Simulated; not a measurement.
# MgCl2 (model structure): what the settings do to the optical spectrum, part 2 of 2

How far do the settings move the optical read-outs of MgCl2 (model structure)? The structure is a model built here, which may or may not match a known phase.

DFT, PBE, plane-wave PAW, default files, scalar-relativistic, independent-particle optical response without local fields.

So far. Step 4 (Functional r2SCAN): The static polarisability goes from 1.05 to 0.931 Å, the least direct gap goes from 5.98 to 6.91 eV and the onset goes from 5.98 to 6.91 eV, at 1.9 times the base run's time. Step 5 (Spin-orbit coupling): The static polarisability stays at 1.05 Å, the least direct gap goes from 5.98 to 5.93 eV and the onset goes from 5.98 to 5.93 eV, at 6.7 times the base run's time.

## (7) Open boundary along the normal (continued)

The absorbance of the free sheet has structure finer than the step of the table below, so its rows give means over 0.5 eV, whole bins alone (the curve runs from 0 to 12 eV). Peaks (eV: height): base run 8.40: 18.1, 9.90: 15.5, 11.10: 19.6; open boundary along the normal 8.40: 18.2, 9.90: 15.8, 11.15: 19.0.

The runs together. Absorbance of the free sheet against photon energy; means over each step:

```csv
photon energy (eV),base run (%),open boundary along the normal (%)
5.0,0,0
5.5,0.00321,0.00319
6.0,1.28,1.27
6.5,2.22,2.22
7.0,2.32,2.32
7.5,3.93,3.94
8.0,11.9,11.8
8.5,16.4,16.5
9.0,11.5,11.5
9.5,12.5,12.6
10.0,14.5,14.1
10.5,13.4,13.9
11.0,17.5,17.3
11.5,15.1,14.8
```

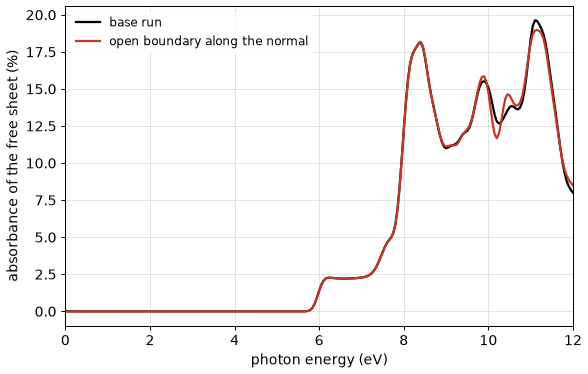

Absorbance of the free sheet against photon energy.

The static polarisability stays at 1.05 Å, the least direct gap stays at 5.98 eV and the onset stays at 5.98 eV, at 1.6 times the base run's time.

## (8) Functional LDA

The cell stays as it is, so only the potential changes with the functional.

This step: DFT, LDA, plane-wave PAW, default files, scalar-relativistic, independent-particle optical response without local fields.

input.yaml

```yaml
crystal:
  lattice:
    - [3.6720300711, 0.0867546817, 0.0]
    - [1.7583638463, 3.2248236853, 0.0]
    - [0.0, 0.0, 17.75]
  atoms:
    - { symbol: Cl, position: [0.0132225953, 0.0132225953, 0.577352183] }
    - { symbol: Cl, position: [0.3465267113, 0.3465267113, 0.422647817] }
    - { symbol: Mg, position: [0.6798746533, 0.6798746533, 0.5] }
kpoints:
  mp_grid: { grid: [8, 8, 1] }
scf:
  occupations: { method: fixed }
hamiltonian:
  xc: lda
  pseudopotentials: { kind: paw }
output:
  optics:
    e_range: [0, 12]
    de: 0.05
    sigma: 0.15
    nscf_kmesh: { grid: [16, 16, 1] }
    bands: { spectra_wanted_up_to: 12 }
```

Launch:

```bash
> dft run input.yaml --threads 4 --pin off --max-ram 8192MiB --backend cpu --events-out ev --progress --plain --runs-dir out
```

Numbers of over 12 decimals in the logs are rounded to 6 here.

The log of the run:

```text
[...]
Crystal: 3 atoms, lattice volume = 207.482 Å³
Basis set: ecut = 420 eV, 4051 PW (Γ)
Bands: 16, of which v1, the nominal top of the filled ones, is band 12 counted from 1 (11 counted from 0)
[...]
k-points: 21 of 64
[...]
SCF 1 converged in 8 iterations: F = -3995.285665 eV  dr2 = 8.34e-12
[...]
SCF converged after 8 iterations
Free energy (F): -3995.285665 eV
[...]
Fermi energy:    -5.187955 eV
[...]
(head of the table of spectra)
# eps_inf(xx yy zz) = 1.787043 1.787120 1.708761
# eps_inf_bands = all
# eps_inf_summed_bands(xx yy zz) = 1.762413 1.762505 1.685448
# eps_inf_completed(xx yy zz) = 1.787043 1.787120 1.708761
# k_sum = mesh_cells
# eps2_relative_error = 0.0005
# eps_inf_relative_error = 0.0048
# f_sum_n_eff(xx yy zz) = 12.160291 12.159918 12.214710 of n_electrons = 24.000000
# f_sum_n_eff_momentum_only(xx yy zz) = 15.701511 15.700677 15.780781
# n_bands = 35
# n_bands_set_by = photon_energy
# valid_up_to_ev = 16.211910
# evaluated_top_ev = 93.300000
# all_electron_strengths = true
# band_completion = completed
# lanczos_steps = 10
# wanted_up_to_ev = 12.000000
# change_inside_cells = 0.0016 (estimated)
```

The job ended after 8.1 s (4 threads of AMD EPYC 9R45, shared host; peak memory 1.2 GiB; 30 s of CPU time).

Read-outs, printed or worked out from the files:

* static polarisability along x: 1.112 Å
* onset (0.5 % absorbance, or the direct gap if higher): 5.692 eV
* strongest absorbance peak: 11.03 eV
* peak absorbance: 19.29 %
* least direct gap on the mesh: 5.692 eV
* bands summed: 35
* spectra valid up to: 16.21 eV
* electrons in the f-sum: 12.16

The absorbance of the free sheet has structure finer than the step of the table below, so its rows give means over 1 eV, whole bins alone (the curve runs from 0 to 12 eV). Peaks (eV: height): base run 8.4: 18.1, 9.9: 15.5, 11.1: 19.6; functional LDA 8.2: 19.0, 9.7: 15.7, 11.1: 19.2.

The runs together. The absorbance of the free sheet by photon energy; means over each step:

```csv
photon energy (eV),base run (%),functional LDA (%)
4,0,0
5,0,0.00392
6,1.20,1.89
7,2.51,3.38
8,11.6,14.5
9,12.5,11.6
10,13.8,14.4
11,16.5,15.9
```

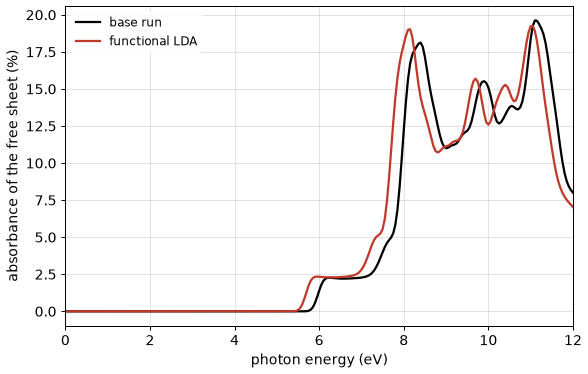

Absorbance of the free sheet against photon energy.

The static polarisability goes from 1.05 to 1.11 Å, the least direct gap goes from 5.98 to 5.69 eV and the onset goes from 5.98 to 5.69 eV, at about the same cost.

## (9) The ladder

Missteps, static runs and runs along another axis are left out of this table.

Times are for 4 threads of AMD EPYC 9R45, shared host. The runs compared:

```csv
no.,run,static polarisability along x (Å),"onset (0.5 % absorbance, or the direct gap if higher) (eV)",time,memory (GiB)
1,spectrum,1.049,5.977,8.2 s,1.2
2,functional r2SCAN,0.9310,6.911,16 s,1.6
3,spin-orbit coupling,1.049,5.934,55 s,2.6
4,open boundary along the normal,1.049,5.977,13 s,1.6
5,functional LDA,1.112,5.692,8.1 s,1.2
```

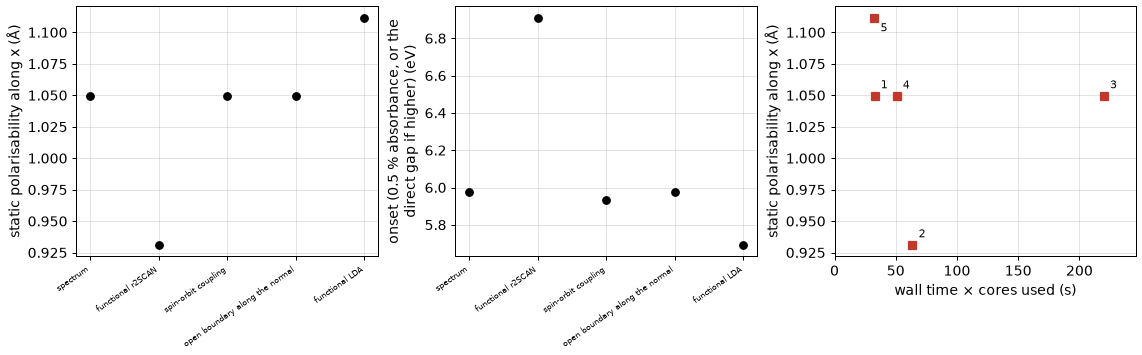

The series as plots; the last panel sets the first result against cost, with the runs numbered as in the table.

## (10) Results

```
static polarisability along x                         : 1.05 Å
onset (0.5 % absorbance, or the direct gap if higher) : 5.98 eV
strongest absorbance peak                             : 11.1 eV
peak absorbance                                       : 19.7 %
```

The static polarisability, missteps apart, moves most in “functional r2SCAN” (-11 %) and “functional LDA” (+6 %). It changes by under 1 % in “open boundary along the normal” and “spin-orbit coupling”. Lines 0.15 eV wide carry a tail of absorption under the direct gap, past the threshold already at 5.89 eV. Across the runs of step 9 the static polarisability along x runs from 0.931 Å (functional r2SCAN) to 1.11 Å (functional LDA), while the wall time spans a factor of 6.8. Excitons and phonon-assisted transitions are missing, and so are local fields; PBE gaps are as a rule too small, which pulls the onset down and the polarisability up. In the base run ε includes the program's bounded estimate of what the bands above those summed add. In the base run the cell is 17.8 Å high, and the in-plane polarisability is (ε − 1) times that height over 4π; a run in another cell uses its own height.

[Logs are printed without paths, hosts, clocks, repeated set-up lines and the standing remarks that a program may print on its own settings, such as how far it seeks lower states.]

[Hosts, paths, dates, database ids (printed as entryN), source tags and the programs' standing remarks are cut or masked in the printed files.]
